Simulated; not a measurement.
# Lattice dynamics of BP (F-43m), part 2 of 2

Wanted: phonon frequencies of BP (F-43m) and what follows from them.

DFT PBE, scalar-relativistic, plane waves, PAW.

So far. Step 3 (Tight relaxation): The forces vanish by symmetry and the pressure is 0.005 GPa, within the tolerances set. The cell now holds 11.76 Å³/atom. The relaxed cell has a = 4.548 Å (conventional setting).

### 4. Zone-centre response

The zone centre is the only wavevector solved here; it holds the modes that light can see, as far as symmetry allows. The response to a homogeneous field gives the Born charges and the dielectric tensor.

input.yaml

```yaml
crystal:
  lattice:
    - [0.0, 2.2741906488, 2.2741906488]
    - [2.2741906488, 0.0, 2.2741906488]
    - [2.2741906488, 2.2741906488, 0.0]
  atoms:
    - { symbol: B, position: [0.0, 0.0, 0.0] }
    - { symbol: P, position: [0.25, 0.25, 0.25] }
kpoints:
  mp_grid: { grid: [10, 10, 10] }
hamiltonian:
  xc: pbe
scf:
  occupations: { method: fixed }
output:
  eigenvalues: true
phonons:
  method: dfpt
  dielectric: true
  rigid_motions: translations
```

Launch:

```console
> dft run input.yaml --threads 4 --pin off --max-ram 7168MiB --backend cpu --events-out ev --progress --plain --runs-dir out
```

Numbers of over 12 decimals in the logs are rounded to 6 here.

What it wrote:

```text
[...]
Crystal: 2 atoms, lattice volume = 23.524 Å³
Basis set: ecut = 420 eV, 459 PW (Γ), exchange–correlation on 48×48×48 points (8 copies of the dense FFT grid, shifted against one another)
Bands: 8, of which v1, the nominal top of the filled ones, is band 4 counted from 1 (3 counted from 0)
Symmetry: 24 space group operations
k-points: 171 of 1000 (irreducible under 4 space group operations, time reversal used)
[...]
SCF iter   1: F=—  HF=-912.446926 eV  |F-HF|=—  |Δ(HF+E_count)|=         —  Δρ=1.56e-3  dr2=5.22e-4  ethr=1.77e-3  ⟨swp⟩=5.1  Hψ=10019  notcnv=0  defer=322
[...]
SCF iter   8: F=-912.447006 eV  HF=-912.447006 eV  |F-HF|=6.82e-13  |Δ(HF+E_count)|=  2.52e-10  Δρ=8.39e-8  dr2=1.99e-12  ethr=1.25e-12  ⟨swp⟩=10.8  Hψ=9643  notcnv=0
SCF 1 converged in 8 iterations: F = -912.447006 eV  dr2 = 1.99e-12
[...]
NSCF: frozen V_eff on 2 k-points
DFPT response loops at Γ: preconditioner auto → none (the input reference at scf.mixing.eps_inf says where Resta's filter doesn't serve); β = 0.50; Broyden in place of MSR1
── the response to a field inside a basis, on 10×10×10 k-points: an SCF that follows is theirs, and a resumed run solves both again ──
Bands: 5, of which v1, the nominal top of the filled ones, is band 4 counted from 1 (3 counted from 0)
k-points: 110 of 1000 (irreducible under 6 space group operations, time reversal used)
[...]
Eigensolver: Dense (110 Hₖ)
SCF iter   1: F=—  HF=-912.447671 eV  |F-HF|=—  |Δ(HF+E_count)|=         —  Δρ=1.47e-4  dr2=6.74e-7  ethr=1.00e-1
[...]
SCF iter   3: F=-912.447673 eV  HF=-912.447673 eV  |F-HF|=2.47e-8  |Δ(HF+E_count)|=   7.26e-7  Δρ=1.18e-5  dr2=3.69e-8  ethr=2.40e-9
SCF 1 converged in 3 iterations: F = -912.447673 eV  dr2 = 3.69e-8
[...]
SCF converged after 8 iterations
Free energy (F): -912.447006 eV
[...]
Internal energy: -912.447006 eV  (E = F + TS)
E sigma→0 (E₀):  -912.447006 eV
Fermi energy:    9.170946 eV
[...]
--- Band table (eV; the first three rows and the last of 171) ---
[...]
--- Phonons (Γ-DFPT): 2 representative perturbations + reference, on 171 of 1000 k-points (Σ response iterations 6) ---
  k mesh reduced under 4 symmetry operations, with k and −k counted as one. Each operation leaves every solved perturbation unchanged. A smaller set is not considered because the run solves the response to a homogeneous field
  ASR residual: 2.736e-5 → 0.000e0 eV/Å²; symmetrization residual: 1.943e-7 eV/Å²
  ASR residual per site (eV/Å²): 1.69e-5 2.74e-5
  Γ frequencies (cm⁻¹): 0.00 0.00 0.00 799.62 799.62 799.62
  ε∞ (high-frequency dielectric tensor):
        9.157619    -0.000000    -0.000000
       -0.000000     9.157619     0.000000
       -0.000000     0.000000     9.157619
  ε⁰ (static dielectric tensor: ions relaxed, cell fixed):
        9.256385    -0.000000    -0.000000
       -0.000000     9.256385     0.000000
       -0.000000     0.000000     9.256385
  ε⁰ − ε∞ (ionic part):
        0.098766    -0.000000     0.000000
       -0.000000     0.098766     0.000000
        0.000000     0.000000     0.098766
  softest optical mode at Γ: 799.62 cm⁻¹; the repairs (sum rule, projections) moved no ω² at Γ by more than (0.67 cm⁻¹)²
  Born effective charges Z* (e; rows j = field, columns β = displacement):
    site 0:
        -0.49185    0.00000    0.00000
        -0.00000   -0.49185   -0.00000
        -0.00000   -0.00000   -0.49185
    site 1:
         0.49185   -0.00000   -0.00000
         0.00000    0.49185    0.00000
         0.00000    0.00000    0.49185
  Z* charge neutrality: 5.596e-5 e pre-enforcement
  solved inside a basis spanned on kpoints, on 10×10×10 k-points, its susceptibility summed on 14×14×14: ε∞ is read to err by 2.7e-2, Z* by 5.4e-3 e (field_mesh: kpoints solves on kpoints); Z* is corrected for what the basis lacks
  optical modes at Γ without the LO–TO term, one row a degenerate level:
      ω (cm⁻¹)  modes    IR ((D/Å)²/amu)
        799.62      3             2.0895
  optical modes at Γ + LO–TO along q̂ = [1.0000, 0.0000, 0.0000]:
      ω (cm⁻¹)  modes    IR ((D/Å)²/amu)
        799.62      2             1.3930
        803.92      1             0.6965
  optical modes at Γ + LO–TO along q̂ = [0.0000, 1.0000, 0.0000]:
      ω (cm⁻¹)  modes    IR ((D/Å)²/amu)
        799.62      2             1.3930
        803.92      1             0.6965
  optical modes at Γ + LO–TO along q̂ = [0.0000, 0.0000, 1.0000]:
      ω (cm⁻¹)  modes    IR ((D/Å)²/amu)
        799.62      2             1.3930
        803.92      1             0.6965
```

Run time: 6.2 s. Hardware: 4 threads of Arm Neoverse V2, shared host; peak memory 0.44 GiB; 22 s of CPU time.

Reading the cycles: dr2 is the Hartree energy of the density residual (eV), the measure of convergence; HF is the Harris–Foulkes estimate of the energy, which meets the free energy F at convergence.

Numbers from this step:

```
sum-rule residual before enforcement                    : 2.74e-5 eV/Å²
miss of the charge sum rule                             : 5.60e-5 e
estimated error of the dielectric tensor                : 0.02708
estimated error of the Born charges                     : 0.005440 e
point group                                             : -43m
highest optical mode at the zone centre (no LO-TO term) : 799.6 cm⁻¹
lowest optical zone-centre mode                         : 799.6 cm⁻¹
mean high-frequency dielectric constant                 : 9.158
largest Born charge (third of the trace)                : -0.4919 e
mean static dielectric constant                         : 9.256
top of the zone-centre spectrum with the field          : 803.9 cm⁻¹
```

Without the LO-TO term. Patterns of degenerate modes are one choice out of their space. The modes at Γ (shares of kinetic energy by element, %):

| mode | frequency (cm⁻¹) | symmetry | B % | P % |
| --- | --- | --- | --- | --- |
| 1 | 0.0 | acoustic | 26 | 74 |
| 2 | 0.0 | acoustic | 26 | 74 |
| 3 | 0.0 | acoustic | 26 | 74 |
| 4 | 799.6 | T2 | 74 | 26 |
| 5 | 799.6 | T2 | 74 | 26 |
| 6 | 799.6 | T2 | 74 | 26 |

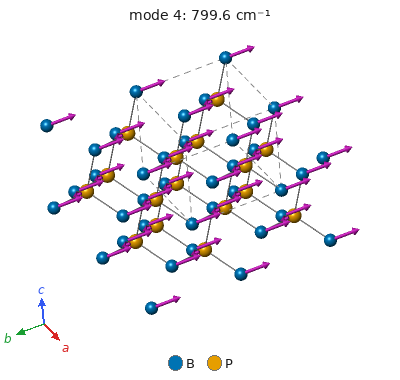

Displacement patterns of mode 4 at Γ; arrows are exaggerated. Bonds to atoms that aren't drawn are left out. 2×2×1 conventional cells are drawn. Some periodic images of atoms are drawn too.

Optical modes at the zone centre, without and with the macroscopic field of the longitudinal modes; each column is sorted by frequency, so a row need not hold one and the same mode. Modes with and without the field, by row:

| rank among optical modes | no field (cm⁻¹) | q along (1, 0, 0) (cm⁻¹) |
| --- | --- | --- |
| 1 | 799.6 | 799.6 |
| 2 | 799.6 | 799.6 |
| 3 | 799.6 | 803.9 |

Born charge (rows field, columns displacement) (e), principal values of the symmetric part by kind of site:

| atom | atoms with these values | low | middle | high | mean |
| --- | --- | --- | --- | --- | --- |
| B1 | 1 | -0.4919 | -0.4919 | -0.4919 | -0.4919 |
| P2 | 1 | 0.4919 | 0.4919 | 0.4919 | 0.4919 |

In full for P2:

```
0.4919 0.0000 0.0000
0.0000 0.4919 0.0000
0.0000 0.0000 0.4919
```

High-frequency dielectric tensor:

```
9.16 0.00 0.00
0.00 9.16 0.00
0.00 0.00 9.16
```

Static dielectric tensor (ions relaxed, fixed cell):

```
9.26 0.00 0.00
0.00 9.26 0.00
0.00 0.00 9.26
```

Transverse modes. Infrared lines, with heights relative to the strongest:

| position (cm⁻¹) | label | relative intensity |
| --- | --- | --- |
| 800 | T2 | 100 |

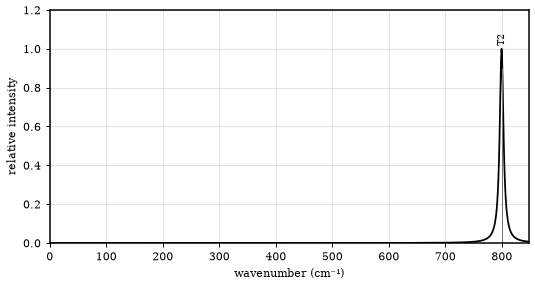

The infrared spectrum, broadened with Lorentzians of width 8 cm⁻¹; bars mark the lines.

Before it was imposed, the acoustic sum rule was missed by 2.7e-5 eV/Å² and the charge sum rule by 5.6e-5 e. Small misses are needed for a sound result but don't prove that mesh and cutoff are converged. The lowest optical mode is real, 800 cm⁻¹.

### 5. Results

```
space group after relaxation (within 0.01 Å)            : F-43m
volume per atom                                         : 11.8 Å³
gap on the k-mesh                                       : 1.25 eV
highest optical mode at the zone centre (no LO-TO term) : 800 cm⁻¹
top of the zone-centre spectrum with the field          : 804 cm⁻¹
lowest optical zone-centre mode                         : 800 cm⁻¹
mean high-frequency dielectric constant                 : 9.16
mean static dielectric constant                         : 9.26
largest Born charge (third of the trace)                : -0.492 e
imaginary modes at Γ (the only wavevector solved)       : none
```

The structure is stable against zone-centre distortions, since no mode there is imaginary; other wavevectors were not solved, so zone-boundary instabilities are untested. Without the field, the optical modes at Γ form one degenerate level at 800 cm⁻¹. No dispersion was computed. The highest mode in this list at Γ, 799.6 cm⁻¹, is mostly motion of B (74 % of the kinetic energy). With the macroscopic field of the longitudinal modes the top of the zone-centre spectrum lies at 804 cm⁻¹, against 800 cm⁻¹ without it. Lattice motion raises the mean dielectric constant from 9.158 to 9.256. The strongest infrared line is at 800 cm⁻¹. These are harmonic frequencies at zero temperature: anharmonic shifts, linewidths and thermal expansion are left out.

Computed beside measured:

| quantity | measured | PBE, PAW |
| --- | --- | --- |
| lattice constant a (Å) | 4.5383 | 4.548 (+0.2 %) |
| Raman mode, TO at Gamma (T2), ambient … (cm⁻¹) | 794 | 800 (+0.7 %) |

Measured values from arxiv:1906.04101 (2019) and arxiv:1505.05714 (2015).

Verdict: The lattice constant a is off by +0.2 %: good agreement. The Raman mode is off by +0.7 %: good agreement. The grades are ours: good and fair within 0.7 and 1.5 % for the lattice constant a and 3 and 7 % for the Raman mode. Zero-point motion and thermal expansion (measured at up to 300 K) are not in the computed lattice constants and Raman mode.

[Logs are printed without paths, hosts, clocks, repeated set-up lines and the standing remarks that a program may print on its own settings, such as how far it seeks lower states.]

[Hosts, paths, dates, database ids (printed as entryN), source tags and the programs' standing remarks are cut or masked in the printed files.]
